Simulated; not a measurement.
# Magnetic order in a calculation of LuCr₂Si₂

LuCr₂Si₂ in the tetragonal space group I4/mmm. Collinear spins, PBEsol. Red arrows stand for moments up, blue ones for moments down; the arrows' direction in space is only a way to draw them. Other atoms are drawn small. Thin lines mark a cell that repeats in the calculation.

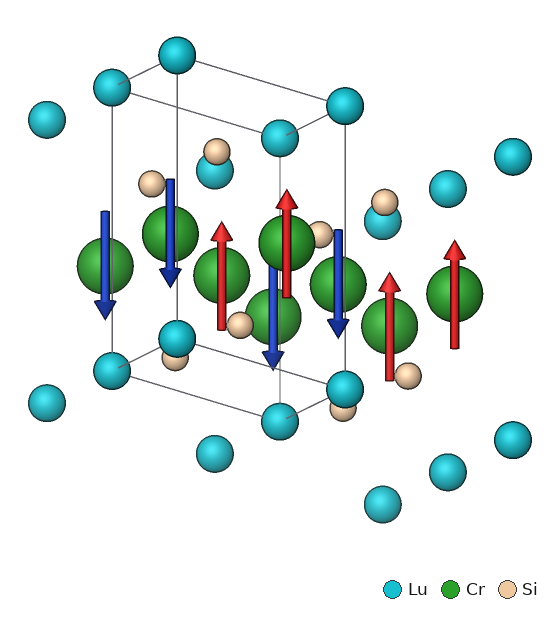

The Cr atoms carry 1.55 μB each, as the program attributes them to the atoms. Counted once each, as many moments point up as down, so the order is antiferromagnetic; the picture shows some atoms more than once. Seen from any one Cr atom, all four Cr at 2.69 Å are antiparallel; all four Cr at 3.81 Å are parallel; both Cr at 5.30 Å are antiparallel. One run doesn't tell whether another order has a lower energy.

Measured cost: 56 s on 4 threads of Arm Neoverse V2, shared host (SCF, PBEsol, spin-polarised, LuCr2Si2, 5 atoms, k-mesh 14×14×14, cutoff 420 eV).
